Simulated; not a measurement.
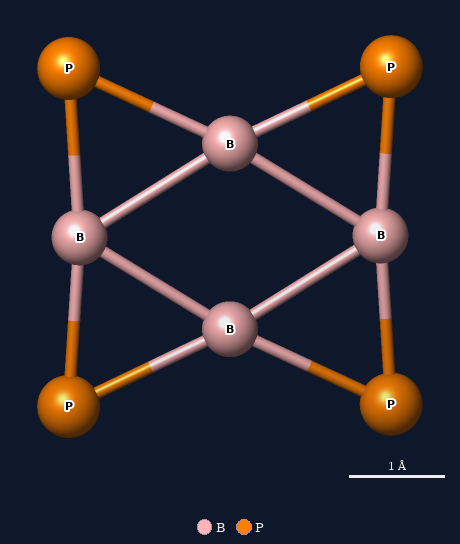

*The structure as given in the input (ball-and-stick view, seen at a tilt).*

## B4P4 (charge −1): single-point calculation

The run: single-point calculation of B4P4, charge −1, multiplicity 2. Method and program: UKS LC-wPBE with omega 0.3 1/bohr/def2-SVPD.

The geometry comes from this level: B3LYP-D4/def2-SVPD.

**What the program printed**
```
Functional definition: LC-wPBE
  name "LC-wPBE"
  cite "Vydrov & Scuseria, J. Chem. Phys. 125, 234109 (2006) doi:10.1063/1.2409292"
  cite "Heyd & Scuseria, J. Chem. Phys. 120, 7274 (2004) doi:10.1063/1.1668634"
  cite "Ernzerhof & Perdew, J. Chem. Phys. 109, 3313 (1998) doi:10.1063/1.476928"
  cite "Perdew, Burke & Ernzerhof, Phys. Rev. Lett. 77, 3865 (1996) doi:10.1103/PhysRevLett.77.3865"
  parent pbe
  parameter omega = 0.4/bohr
  exchange = pbe_x_sr(omega) + exact_x_lr(omega)
  correlation = pbe_c
  with omega = 0.3/bohr from the input
these checks for a lower state are left out or cut short: starts
1568 factors; their error is unknown
547 factors; integrals over basis functions are off by at most 1.6e-5 eV
mean field evaluation 1: about -39832.9056 eV, gradient 6.3e0 eV
mean field evaluation 2: about -39833.1625 eV, gradient 2.8e-1 eV
mean field evaluation 4: about -39833.1108 eV, gradient 4.3e-3 eV
mean field -39833.11078866 eV, -1463.8398216310 hartree, gradient 2.2e-5 eV, S^2 0.817450; 0 other end points of the search recorded, 0 dependent functions left out
reference -39833.11078867 eV, -1463.8398216315 hartree; 41, 40 occupied and 135, 136 virtual orbitals, 1568 factors
Total energy: -39833.11078867 eV, -1463.8398216315 hartree
Checks for a lower state left out: starts
```

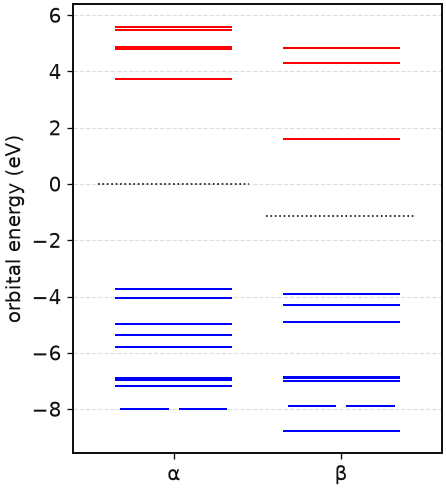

*Orbital energies near the frontier for α and β spins; the dotted line parts filled from empty levels, and levels within 0.02 eV of each other stand side by side.*

α: highest filled −3.73 eV, lowest empty 3.73 eV, 7.46 eV apart; β: highest filled −3.91 eV, lowest empty 1.60 eV, 5.51 eV apart.

This output came from the following input.

**Input file**
```yaml
crystal:
  periodic: [false, false, false]
  atoms:
    - {symbol: B, position_ang: [-1.100397, 1.139587, -0.053006]}
    - {symbol: B, position_ang: [1.100980, -1.140172, 0.052934]}
    - {symbol: B, position_ang: [0.712822, 0.687080, -0.029021]}
    - {symbol: B, position_ang: [-0.713037, -0.686905, 0.029124]}
    - {symbol: P, position_ang: [0.117135, 2.471306, -0.118612]}
    - {symbol: P, position_ang: [-0.117197, -2.471832, 0.100864]}
    - {symbol: P, position_ang: [2.476538, 0.028500, 0.012663]}
    - {symbol: P, position_ang: [-2.476852, -0.027563, 0.005063]}
basis:
  gaussian: {orbitals: def2-SVPD, initial_orbitals: start.molden}
total_charge: -1
magnetization: {spin_polarized: true, initial_magnetization: 1}
hamiltonian: {xc: {name: LC-wPBE, parameters: {omega: 0.3/bohr}}}
scf: {omitted_lower_state_checks: [starts]}
output: {orbitals: {seedname: orbitals}}
```

Launched with:
```bash
dft run in.yaml --threads 4 --pin off --events-out ev --progress --plain --max-ram 4787MiB
```

**Results in brief**

| quantity | value |
| --- | --- |
| outcome | converged |
| total energy | −39833.1108 eV |
| ⟨S²⟩ | 0.817 |
| SCF solution under orbital rotations | stable |
| HOMO (either spin) | −3.73 eV |
| LUMO (either spin) | 1.60 eV |
| hardware | 4 threads of Arm Neoverse N1, 23 GiB of memory available, shared host |
| wall time | 16 s (CPU time 61 s) |
| peak memory | 0.58 GiB |
